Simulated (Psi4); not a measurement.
# PBE/cc-pVTZ run of SiS (SMILES [Si-]#[S+])

What is the vertical ionisation energy of SiS at PBE/cc-pVTZ? 

The results are computed with Psi4 1.11.

**Measured values to compare with.**

NIST CCCBDB quotes, for the gas: dipole moment 1.73 D.

The results are compared with them further down.

### Step 1. Starting point

SiS has 2 atoms, charge 0, and is taken as a singlet. SMILES: `[Si-]#[S+]`. The bond length is the measured one.

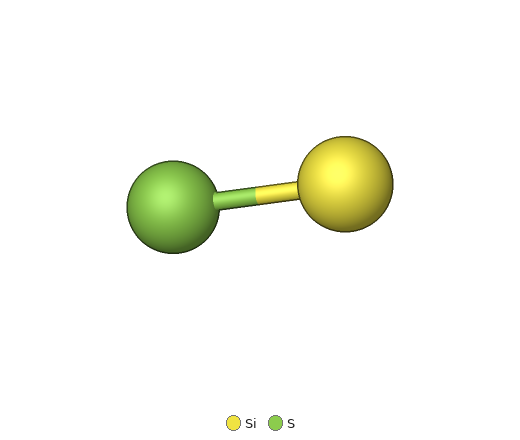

The structure, seen from a chosen angle (silicon yellow, sulfur green).

### Step 2. Energy and forces at PBE/cc-pVTZ

Contents of ssi.json:

```json
{
  "schema_name": "qcschema_input",
  "schema_version": 1,
  "molecule": {
    "schema_name": "qcschema_molecule",
    "schema_version": 2,
    "symbols": ["Si", "S"],
    "geometry": [0.0, 0.0, 0.0, 0.0, 0.0, 3.6458883],
    "molecular_charge": 0,
    "molecular_multiplicity": 1,
    "fix_symmetry": "c1"
  },
  "driver": "gradient",
  "model": {
    "method": "pbe",
    "basis": "cc-pVTZ"
  },
  "keywords": {
    "puream": true,
    "e_convergence": 1e-09,
    "d_convergence": 1e-08,
    "scf_type": "pk",
    "dft_radial_points": 99,
    "dft_spherical_points": 590,
    "scf_properties": ["QUADRUPOLE", "WIBERG_LOWDIN_INDICES", "MULLIKEN_CHARGES"]
  }
}
```

On the command line:

```sh
$ psi4 --qcschema ssi.json -n 1 --memory 1600MB
```

stdout:

```text
[...]
  Running in c1 symmetry.
[...]
  Nuclear repulsion =   61.439073709416711
[...]
  Multiplicity = 1
[...]
  Nalpha       = 15
  Nbeta        = 15
[...]
    Number of basis functions: 68
[...]
   @RKS iter   1:  -687.27387420393700   -1.54775e-01   7.52894e-03 ADIIS/DIIS
[...]
   @RKS iter  11:  -687.40601539634406   -6.93490e-12   2.55737e-09 DIIS
[...]
    Orbital Energies [Eh]
    ---------------------
    Doubly Occupied:
       1A    -88.077339     2A    -65.473940     3A     -7.677159
       4A     -5.696401     5A     -5.696401     6A     -5.695012
       7A     -5.097084     8A     -3.510634     9A     -3.510634
      10A     -3.503458    11A     -0.650084    12A     -0.397919
      13A     -0.264483    14A     -0.264483    15A     -0.253813
[...]
  @RKS Final Energy:  -687.40601539634406
   => Energetics <=
    Nuclear Repulsion Energy =             61.4390737094167108
    One-Electron Energy =               -1073.4374713196580160
    Two-Electron Energy =                 370.7887733484787987
    DFT Exchange-Correlation Energy =     -46.1963911345815319
    Empirical Dispersion Energy =           0.0000000000000000
    VV10 Nonlocal Energy =                  0.0000000000000000
    Total Energy =                       -687.4060153963440598
[...]
 Multipole Moments:
 ------------------------------------------------------------------------------------
     Multipole            Electronic (a.u.)      Nuclear  (a.u.)        Total (a.u.)
 ------------------------------------------------------------------------------------
 L = 1.  Multiply by 2.5417464519 to convert [e a0] to [Debye]
 Dipole X            :         -0.0000000            0.0000000           -0.0000000
 Dipole Y            :          0.0000000            0.0000000            0.0000000
 Dipole Z            :         -0.5887374            0.0013275           -0.5874099
 Magnitude           :                                                    0.5874099
 L = 2.  Multiply by 1.3450342976 to convert [e a0^2] to [Debye ang]
 Quadrupole XX       :        -18.7680410            0.0000000          -18.7680410
 Quadrupole XY       :          0.0000000            0.0000000            0.0000000
[...]
  Mulliken Charges: (a.u.)
   Center  Symbol    Alpha    Beta     Spin     Total
       1    SI     6.91336  6.91336  0.00000  0.17327
       2     S     8.08664  8.08664  0.00000 -0.17327
   Total alpha = 15.00000, Total beta = 15.00000, Total charge =  0.00000
  Wiberg Bond Indices using Orthogonal Lowdin Orbitals:
[...]
  -Total Gradient:
     Atom            X                  Y                   Z
    ------   -----------------  -----------------  -----------------
       1        0.000000000000    -0.000000000000     0.016881877981
       2        0.000000000000     0.000000000000    -0.016879460339
[...]
```

The result, in JSON:

```text
{
 "driver": "gradient",
 "model": {
  "method": "pbe",
  "basis": "cc-pVTZ"
 },
 "success": true,
 "return_result": [1.1343489621679359e-15, -8.067296596933103e-14, 0.01688187798116797, 4.7523357799051584e-14, 2.4012773952226587e-13, -0.016879460338794894],
 "properties": {
  "calcinfo_nbasis": 68,
  "calcinfo_nmo": 68,
  "calcinfo_nalpha": 15,
  "calcinfo_nbeta": 15,
  "calcinfo_natom": 2,
  "nuclear_repulsion_energy": 61.43907370941671,
  "return_energy": -687.4060153963441,
  "return_gradient": [1.1343489621679359e-15, -8.067296596933103e-14, 0.01688187798116797, 4.7523357799051584e-14, 2.4012773952226587e-13, -0.016879460338794894],
  "scf_one_electron_energy": -1073.437471319658,
  "scf_two_electron_energy": 370.7887733484788,
  "scf_xc_energy": -46.19639113458153,
  "scf_dipole_moment": [-7.851545530635322e-15, 6.591425383096431e-15, -0.5874098775731789],
  "scf_total_energy": -687.4060153963441,
  "scf_total_gradient": [1.1343489621679359e-15, -8.067296596933103e-14, 0.01688187798116797, 4.7523357799051584e-14, 2.4012773952226587e-13, -0.016879460338794894],
  "scf_iterations": 11
 }
}
```

Run time: 32 s. Hardware: 1 thread of Intel Xeon Platinum 8259CL at 2.50GHz (Skylake/Cascade Lake), shared host; peak memory 0.65 GiB.

### Step 3. The doublet cation, same level

Contents of ssi.dat:

```
memory 1.6 GB

molecule m {
  1 2
  Si     0.000000     0.000000     0.000000
  S      0.000000     0.000000     1.929321
  symmetry c1
  no_reorient
  no_com
}

set basis cc-pVTZ
set reference uks
set puream true
set e_convergence 1e-09
set d_convergence 1e-08
set scf_type pk
set dft_radial_points 99
set dft_spherical_points 590
set maxiter 100

e, wfn = gradient("pbe", return_wfn=True)
oeprop(wfn, "DIPOLE", "MAYER_INDICES", "WIBERG_LOWDIN_INDICES")
print_variables()
```

On the command line:

```sh
$ psi4 -i ssi.dat -o ssi.out -n 1
```

ssi.out:

```text
[...]
  Running in c1 symmetry.
[...]
  Nuclear repulsion =   61.439073741528752
[...]
  Multiplicity = 2
[...]
  Nalpha       = 15
  Nbeta        = 14
[...]
    Number of basis functions: 68
[...]
   @UKS iter   1:  -686.92656284081329    1.92536e-01   6.35155e-03 DIIS/ADIIS
[...]
   @UKS iter  13:  -687.02815097117445   -4.54747e-13   9.77771e-10 DIIS
[...]
   @S^2 Observed:                7.559703263E-01
[...]
    Orbital Energies [Eh]
    ---------------------
    Alpha Occupied:
       1A    -88.378114     2A    -65.800267     3A     -7.972866
       4A     -5.998867     5A     -5.989406     6A     -5.989406
       7A     -5.417686     8A     -3.829605     9A     -3.829605
      10A     -3.829319    11A     -0.934228    12A     -0.686901
      13A     -0.551712    14A     -0.524051    15A     -0.524051
    Alpha Virtual:
      16A     -0.377188    17A     -0.377188    18A     -0.233351
      19A     -0.115063    20A     -0.086300    21A     -0.086300
      22A     -0.083802    23A     -0.083802    24A     -0.038993
      25A     -0.017620    26A      0.007514    27A      0.007514
[...]
  @UKS Final Energy:  -687.02815097117445
   => Energetics <=
    Nuclear Repulsion Energy =             61.4390737415287518
    One-Electron Energy =               -1064.5481103180145510
    Two-Electron Energy =                 361.9883903798106530
    DFT Exchange-Correlation Energy =     -45.9075047744992730
    Empirical Dispersion Energy =           0.0000000000000000
    VV10 Nonlocal Energy =                  0.0000000000000000
    Total Energy =                       -687.0281509711744548
[...]
  -Total Gradient:
     Atom            X                  Y                   Z
    ------   -----------------  -----------------  -----------------
       1        0.000000000000    -0.000000000000     0.004397768068
       2        0.000000000000    -0.000000000000    -0.004395310014
[...]
 Multipole Moments:
 ------------------------------------------------------------------------------------
     Multipole            Electronic (a.u.)      Nuclear  (a.u.)        Total (a.u.)
 ------------------------------------------------------------------------------------
 L = 1.  Multiply by 2.5417464519 to convert [e a0] to [Debye]
 Dipole X            :          0.0000000            0.0000000            0.0000000
 Dipole Y            :         -0.0000000            0.0000000           -0.0000000
 Dipole Z            :        -57.7147765           58.3342128            0.6194363
 Magnitude           :                                                    0.6194363
[...]
```

Run time: 30 s. Hardware: 1 thread of Intel Xeon Platinum 8259CL at 2.50GHz (Skylake/Cascade Lake), shared host; peak memory 0.64 GiB.

### Step 4. Summary of results

At PBE/cc-pVTZ:

| quantity | value |
| --- | --- |
| singlet SiS: total energy | -687.40602 Eh |
| singlet SiS: dipole moment | 1.49 D |
| singlet SiS: HOMO energy | -6.91 eV |
| singlet SiS: LUMO energy | -3.09 eV |
| singlet SiS: HOMO–LUMO gap | 3.82 eV |
| singlet SiS: largest force on an atom | 0.868 eV/Å |
| doublet cation: total energy | -687.02815 Eh |
| doublet cation: HOMO energy (highest over α and β) | -14.12 eV |
| doublet cation: LUMO energy (lowest over α and β) | -13.64 eV |
| doublet cation: ⟨S²⟩ | 0.756 |
| doublet cation: largest force on an atom | 0.226 eV/Å |
| vertical ionisation energy (to the doublet cation) | 10.282 eV |

**Reading.** Removing an electron at fixed nuclei costs 10.28 eV (992 kJ/mol). The largest force (singlet SiS) is 0.87 eV/Å: the shape isn't a stationary point for this species at this level. The negative HOMO energy of the first species, 6.91 eV, lies 3.38 eV below that difference. At PBE/cc-pVTZ: Experiment gives 1.73 D for the dipole moment (NIST CCCBDB), so the computed value is 0.24 D (14 %) too low.
